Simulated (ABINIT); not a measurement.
# Band structure of Mg₂Si

Mg₂Si in the cubic space group Fm3̄m, a = 6.350 Å. These bands were calculated in ABINIT with the LDA functional (a plane-wave cutoff of 1034 eV). Dots are the computed points. Zero is the top of the valence band.

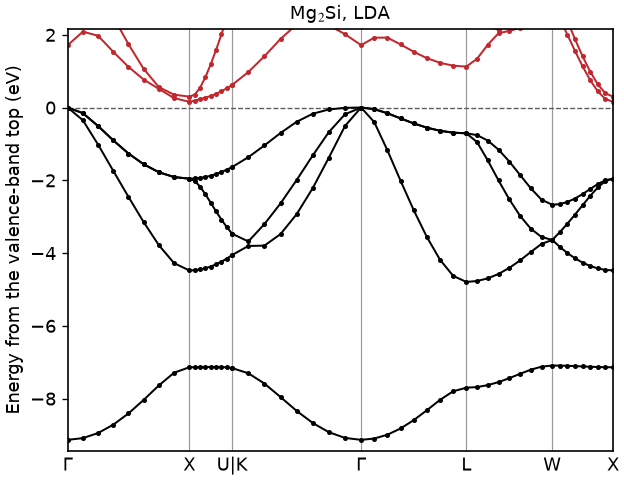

On the lines shown, the highest filled state is at Γ, the lowest empty one at X. The gap between them is 0.16 eV and indirect; the smallest vertical gap is 1.71 eV, at Γ. The top valence bands (3 of them) reach down to −4.8 eV. A gap of 2.3 eV parts them from the next set. LDA as a rule gives too small a gap, so the measured one is probably larger.

Wall times in the study that this comes from, which may hold more runs than are used here (ABINIT, LDA, Mg2Si, 3 atoms, cutoff 38 Ha), all on 4 MPI ranks of Arm Neoverse V1, shared host:

| run | k-mesh | wall time |
| --- | --- | --- |
| SCF | 6×6×6 | 11 s |
| bands | – | 17 s |

Each time is that of one step. Some steps read the files of earlier runs, which need not all be listed here.
